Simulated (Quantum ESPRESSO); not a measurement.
**Li2O (Fm-3m): Raman and infrared activity**

Which lines does Li2O (Fm-3m) show in Raman and infrared spectra?

Program: Quantum ESPRESSO 8.0 development, patched. Level of theory: DFT LDA, scalar-relativistic, plane waves, PseudoDojo norm-conserving pseudopotentials. Results are calculated unless marked as measured.

The experiments to compare with:

“Metastable Cation-Disordered Niobium Tungsten Oxides as Li-ion Battery Anode Materials” (2023, arxiv:2306.08735) reports for Li2O, antifluorite, by Raman spectroscopy (reference compound, spectrum in the supplementary information): Raman mode (T2g) about 520 cm⁻¹ [reference compound quoted in passing for comparison; spectrum shown only in the …].

Most raw output is cut from this account.

## Step 1: The starting structure

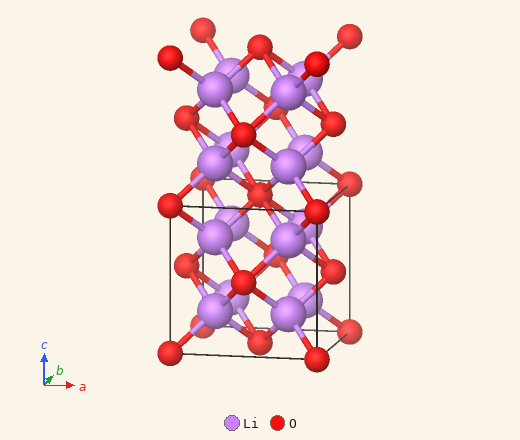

The starting structure, seen slightly off an axis (lithium purple, oxygen red). 1×1×2 cells are drawn. This picture shows the conventional cell, with its axes. Some periodic images of atoms are drawn too.

## Step 2: A probe with smearing

A cheap run with smearing and empty bands tells whether the crystal has a gap, which decides between fixed occupations and smearing later on.

Contents of probe.in:

```
 &control
    calculation='scf',
    prefix='x',
    outdir='./tmp',
    pseudo_dir='./pseudo',
    tprnfor=.true.,
    tstress=.true.,
    verbosity='high',
 /
 &system
    ibrav=0,
    nat=3,
    ntyp=2,
    ecutwfc=84.0,
    occupations='smearing',
    smearing='gaussian',
    degauss=0.01,
 /
 &electrons
    conv_thr=1.0d-07,
    mixing_beta=0.7,
    electron_maxstep=100,
 /
ATOMIC_SPECIES
 Li      6.9400  Li.upf
 O      15.9990  O.upf
CELL_PARAMETERS angstrom
    -2.305000000    0.000000000    2.305000000
     0.000000000    2.305000000    2.305000000
    -2.305000000    2.305000000    0.000000000
ATOMIC_POSITIONS crystal
 Li     0.750000000   0.750000000   0.750000000
 Li     0.250000000   0.250000000   0.250000000
 O      0.000000000   0.000000000   0.000000000
K_POINTS automatic
 6 6 6 0 0 0
```

The run is started by

```sh
> OMP_NUM_THREADS=1 mpirun -n 4 pw.x -nk 4 -in probe.in > probe.out
```

It took 3.5 s on 4 MPI ranks of Intel Xeon at 2.70GHz, shared host.

This step gave:

| Quantity | Value |
| --- | --- |
| volume per atom | 8.164 Å³ |
| pressure | -6.388 GPa |
| gap on the k-mesh | 4.840 eV |

A gap of 4.8 eV opens on this mesh, so the crystal is taken as an insulator; the start stands at -6.4 GPa.

## Step 3: Relaxing the cell and atoms

The relaxation runs at a cutoff a fifth above that of the response, since stress converges more slowly with the basis than frequencies do. Forces and stress are brought to rest with tight thresholds.

Contents of relax.in:

```
 &control
    calculation='vc-relax',
    prefix='x',
    outdir='./tmp',
    pseudo_dir='./pseudo',
    tprnfor=.true.,
    tstress=.true.,
    forc_conv_thr=2.0d-05,
    etot_conv_thr=1.0d-07,
    nstep=40,
 /
 &system
    ibrav=0,
    nat=3,
    ntyp=2,
    ecutwfc=101,
    occupations='fixed',
    nbnd=8,
 /
 &electrons
    conv_thr=1.0d-11,
    mixing_beta=0.7,
    electron_maxstep=100,
 /
 &ions
 /
 &cell
    press_conv_thr=0.2,
 /
ATOMIC_SPECIES
 Li      6.9400  Li.upf
 O      15.9990  O.upf
CELL_PARAMETERS angstrom
    -2.305000000    0.000000000    2.305000000
     0.000000000    2.305000000    2.305000000
    -2.305000000    2.305000000    0.000000000
ATOMIC_POSITIONS crystal
 Li     0.750000000   0.750000000   0.750000000
 Li     0.250000000   0.250000000   0.250000000
 O      0.000000000   0.000000000   0.000000000
K_POINTS automatic
 8 8 8 0 0 0
```

The run is started by

```sh
> OMP_NUM_THREADS=1 mpirun -n 4 pw.x -nk 4 -in relax.in > relax.out
```

Elapsed: 21 s, on 4 MPI ranks; 82 s of CPU time.

Relaxation path:

```tsv
step	energy less that of the first step (eV)	largest force (eV/Å)	pressure (GPa)	volume (Å³)
1	0.0000	0.0000	-6.33	24.49
2	-0.0253	0.0000	-3.95	23.71
3	-0.0389	0.0000	0.33	22.57
4	-0.0389	0.0000	-0.02	22.65
5	-0.0389	0.0000	0.00	22.65
6	-0.0389	0.0000	0.00	22.65
```

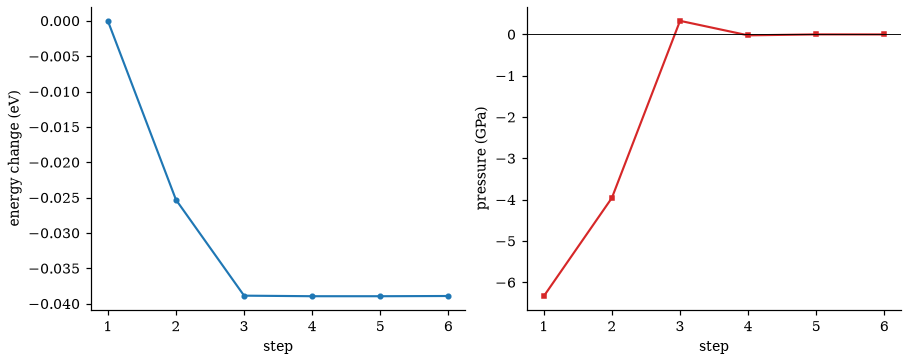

Energy and pressure along the relaxation.

```tsv
conventional cell, symmetrised	before	after	change
a (Å)	4.610	4.491	-2.6 %
b (Å)	4.610	4.491	-2.6 %
c (Å)	4.610	4.491	-2.6 %
volume (Å³/atom)	8.16	7.55	-7.5 %
```

The relaxed structure:

```xyz
3
Lattice="-2.2455 0.0000 2.2455 0.0000 2.2455 2.2455 -2.2455 2.2455 0.0000" Properties=species:S:1:pos:R:3 pbc="T T T"
Li   -3.3683    3.3683    3.3683
Li   -1.1228    1.1228    1.1228
O     0.0000    0.0000    0.0000
```

The last row of the table of steps is pw.x's closing run on a basis chosen anew for the final cell, so its energy can jump.

Numbers from this step:

* volume per atom: 7.549 Å³
* pressure: -0.001 GPa
* gap on the k-mesh: 4.984 eV

The volume changes by -7.5 % from the cell with which this run began.

## Step 4: Self-consistent run for the response

The response is built on this ground state, so it is converged far tighter than an energy would need. With a gap, occupations are fixed, which also allows the response to an electric field.

Contents of scf.in:

```
 &control
    calculation='scf',
    prefix='x',
    outdir='./tmp',
    pseudo_dir='./pseudo',
    tprnfor=.true.,
    tstress=.true.,
 /
 &system
    ibrav=0,
    nat=3,
    ntyp=2,
    ecutwfc=84.0,
    occupations='fixed',
    nbnd=8,
 /
 &electrons
    conv_thr=1.0d-12,
    mixing_beta=0.7,
    electron_maxstep=100,
 /
ATOMIC_SPECIES
 Li      6.9400  Li.upf
 O      15.9990  O.upf
CELL_PARAMETERS angstrom
    -2.245547870    0.000000000    2.245547870
     0.000000000    2.245547870    2.245547870
    -2.245547870    2.245547870    0.000000000
ATOMIC_POSITIONS crystal
 Li     0.750000000   0.750000000   0.750000000
 Li     0.250000000   0.250000000   0.250000000
 O      0.000000000   0.000000000   0.000000000
K_POINTS automatic
 8 8 8 0 0 0
```

The run is started by

```sh
> OMP_NUM_THREADS=1 mpirun -n 4 pw.x -nk 4 -in scf.in > scf.out
```

Wall time 4.1 s (4 MPI ranks); 15 s of CPU time.

Numbers from this step:

```yaml
pressure: -0.032 GPa
```

The cell stands at -0.032 GPa, close enough for phonons.

## Step 5: Linear response at Γ

At q = 0 one unit cell holds all displacements; symmetry groups them into irreducible representations that are solved one by one. The response to a field gives ε∞ and the Born charges, which polar modes need. Third-order response adds the Raman tensors.

Contents of ph.in:

```
phonons
 &inputph
    prefix='x',
    outdir='./tmp',
    fildyn='g.dyn',
    tr2_ph=1.0d-18,
    epsil=.true.,
    lraman=.true.,
    elop=.true.,
 /
0.000000000000 0.000000000000 0.000000000000
```

The run is started by

```sh
> OMP_NUM_THREADS=1 mpirun -n 4 ph.x -nk 4 -in ph.in > ph.out
```

Run time: 1.9 min. Hardware: 4 MPI ranks; 7.7 min of CPU time.

Read from the output:

```yaml
miss_of_the_charge_sum_rule: 1.10e-4 e
largest_acoustic_frequency_at_the_zone_centre_before_the_sum_rule: -2.14 cm⁻¹
highest_optical_zone_centre_mode_no_lo_to_term: 562.8 cm⁻¹
lowest_optical_zone_centre_mode: 481.0 cm⁻¹
mean_high_frequency_dielectric_constant: 2.898
largest_born_charge_in_size_third_of_the_trace: 1.778 e
```

Born charge (rows field, columns displacement), before the sum rule (e), principal values of the symmetric part by kind of site:

```tsv
atom	atoms with these values	low	middle	high	mean
Li1	2	0.89	0.89	0.89	0.89
O3	1	-1.78	-1.78	-1.78	-1.78
```

In full for O3:

```
-1.78  0.00  0.00
 0.00 -1.78  0.00
 0.00  0.00 -1.78
```

High-frequency dielectric tensor:

```
2.90 0.00 0.00
0.00 2.90 0.00
0.00 0.00 2.90
```

The acoustic modes at Γ come out as far as 2.1 cm⁻¹ from zero, where they should vanish, a small numerical error; the Born charges miss their sum rule by 1.1e-4 e, which is good.

## Step 6: Modes with the sum rule

A rigid shift of the crystal must cost nothing, but grids and finite bases break this; the acoustic sum rule is imposed before the matrix is diagonalised again. With Born charges the intensities follow, and the static dielectric tensor.

Contents of dynmat.in:

```
 &input
    fildyn='g.dyn',
    asr='simple',
    fileig='dynmat.eig',
    lperm=.true.,
 /
```

The run is started by

```sh
> dynmat.x -in dynmat.in > dynmat.out
```

It took 0.7 s on 1 thread.

Read from the output:

```
mean static dielectric constant : 6.892
```

Unit eigenvectors of the mass-weighted matrix after the sum rule; no LO-TO term. Modes at Γ, with each element's share of the kinetic energy:

```tsv
mode	frequency (cm⁻¹)	symmetry	Li %	O %
1	0.0	acoustic	46	54
2	0.0	acoustic	46	54
3	0.0	acoustic	46	54
4	481.0	T1u	54	46
5	481.0	T1u	54	46
6	481.0	T1u	54	46
7	562.8	T2g	100	0
8	562.8	T2g	100	0
9	562.8	T2g	100	0
```

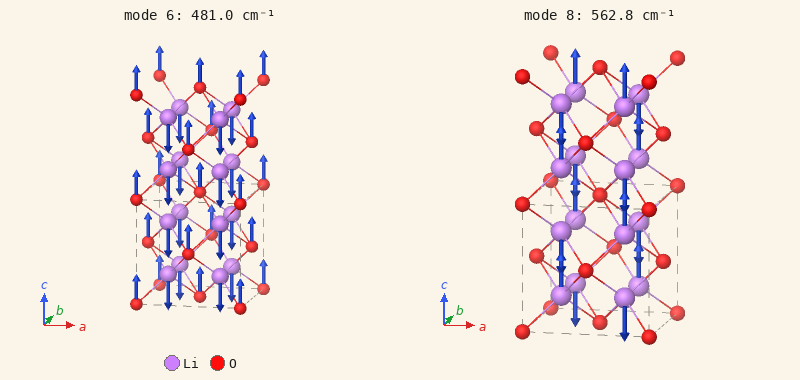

Displacement patterns of modes 6 and 8 at Γ; arrows are exaggerated. 1×1×2 conventional cells are drawn. Some periodic images of atoms are drawn too.

Degenerate modes summed, no LO-TO term. Infrared lines, with heights relative to the strongest:

```tsv
position (cm⁻¹)	lines merged	label	IR intensity, relative
481	3	T1u	100
563	3	T2g	0.0
```

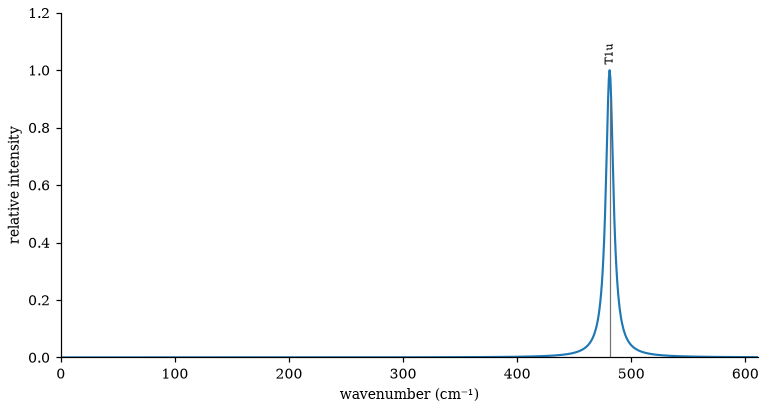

The infrared spectrum, broadened with Lorentzians of width 8 cm⁻¹; bars mark the lines.

Degenerate modes summed. Lines of the Raman spectrum (strongest = 100):

```tsv
position (cm⁻¹)	lines merged	label	Raman activity, relative
481	3	T1u	0.0
563	3	T2g	100
```

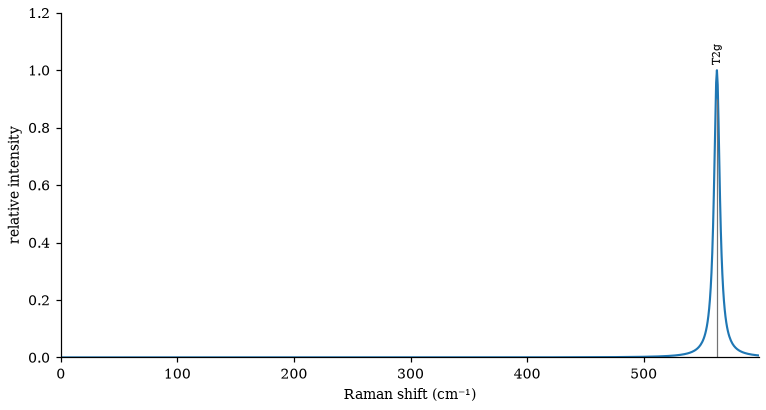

The Raman spectrum, broadened with Lorentzians of width 6 cm⁻¹; bars mark the lines.

Static dielectric tensor (ions relaxed, fixed cell):

```
6.89 0.00 0.00
0.00 6.89 0.00
0.00 0.00 6.89
```

The rule moves no optical mode by more than 0.1 cm⁻¹.

## Step 7: Sum rules set otherwise: a sum rule for molecules or wires on a crystal

This rule also removes rotations, which suits molecules and not a crystal; it is tried to see the harm.

Contents of dynmat.in:

```
 &input
    fildyn='g.dyn',
    asr='zero-dim',
    fileig='dynmat.eig',
    lperm=.true.,
 /
```

The run is started by

```sh
> dynmat.x -in dynmat.in > dynmat.out
```

The job ended after 0.67 s (1 thread).

The program raised no error, yet the settings are not those of a careful run.

The fault: a sum rule for molecules or wires on a crystal; 2 optical modes are projected out to zero frequency, as if they were rotations, and the static dielectric tensor is spoilt.

For a crystal the rule has to be 'simple' or 'crystal'.

Zone-centre frequencies as printed; negative means imaginary. Modes:

```tsv
mode	frequency (cm⁻¹)
1	0
2	0
3	0
4	0
5	0
6	481
7	534.1
8	534.1
9	562.8
```

## Step 8: Sum rules set otherwise (asr no)

Without the rule the raw error of the acoustic modes shows.

Contents of dynmat.in:

```
 &input
    fildyn='g.dyn',
    asr='no',
    fileig='dynmat.eig',
    lperm=.true.,
 /
```

The run is started by

```sh
> dynmat.x -in dynmat.in > dynmat.out
```

Elapsed: 0.68 s, on 1 thread.

Zone-centre frequencies as printed; negative means imaginary. Modes:

```tsv
mode	frequency (cm⁻¹)
1	-2.14
2	-2.14
3	-2.14
4	481
5	481
6	481
7	562.8
8	562.8
9	562.8
```

Against the first rule no mode moves by more than 2.2 cm⁻¹.

## Step 9: Modes along a direction of q (1 0 0)

A longitudinal polar mode sets up a macroscopic field that stiffens it; the term hangs on the direction from which q goes to zero.

Contents of dynmat.in:

```
 &input
    fildyn='g.dyn',
    asr='simple',
    fileig='dynmat.eig',
    q(1)=1.0,
    q(2)=0.0,
    q(3)=0.0,
 /
```

The run is started by

```sh
> dynmat.x -in dynmat.in > dynmat.out
```

Run time: 0.69 s. Hardware: 1 thread.

Read from the output:

```yaml
highest_mode_moved_by_the_lo_to_term: 741.8 cm⁻¹
```

Zone-centre frequencies as printed; negative means imaginary. Modes:

```tsv
mode	frequency (cm⁻¹)
1	0
2	0
3	0
4	481
5	481
6	562.8
7	562.8
8	562.8
9	741.8
```

The field moves one mode, from 481 to 742 cm⁻¹; the others stay.

## Step 10: Outcome

```
space group after relaxation                                           : Fm-3m
volume per atom                                                        : 7.55 Å³
gap on the k-mesh                                                      : 4.98 eV
highest optical zone-centre mode (no LO-TO term)                       : 562.8 cm⁻¹
lowest optical zone-centre mode                                        : 481.0 cm⁻¹
highest mode moved by the LO-TO term                                   : 741.8 cm⁻¹
mean high-frequency dielectric constant                                : 2.90
largest Born charge in size (third of the trace)                       : 1.78 e
mean static dielectric constant                                        : 6.89
imaginary optical modes at the zone centre (no q mesh in this session) : none
```

In words: The largest Raman activity of Li2O (Fm-3m) lies at 563 cm⁻¹ and the strongest infrared line at 481 cm⁻¹ (transverse modes). At the LDA level the optical modes of Li2O (Fm-3m) at the zone centre (no LO-TO term) run from 481 to 563 cm⁻¹. Along the directions run, the highest mode that the macroscopic field moves lies at 742 cm⁻¹. Lattice motion raises the mean dielectric constant from 2.898 to 6.892. The Born charge of Li is 0.8890 e against a formal charge of +1, somewhat under it. Of the 6 optical modes, 3 are infrared active alone and 3 are Raman active alone; inversion symmetry keeps the two sets apart. These are harmonic frequencies at zero temperature: anharmonic shifts and linewidths and thermal expansion are left out. The build is a development version in which the Raman tensors of release 7.5 are mended; dynmat.x leaves out the electro-optic term of LO lines.

Comparison with the measured values:

```
              quantity  measured  LDA PseudoDojo norm-conserving, Quantum ESPRESSO
Raman mode, T2g (cm⁻¹)       520                                      563 (+8.2 %)
```

Measured values from arxiv:2306.08735 (2023).

**Verdict.** The Raman mode is off by +8.2 %: a clear miss. The grades are ours: good and fair within 3 and 7 % for the Raman mode. For Raman mode the calculation has a static lattice, without zero-point motion or thermal expansion.

[Host names and launcher messages were left out of these logs when they were recorded.]

[Logs are printed without paths, hosts, clocks, repeated set-up lines and the standing remarks that a program may print on its own settings, such as how far it seeks lower states.]

[Hosts, paths, dates, database ids (printed as entryN), source tags and the programs' standing remarks are cut or masked in the printed files.]
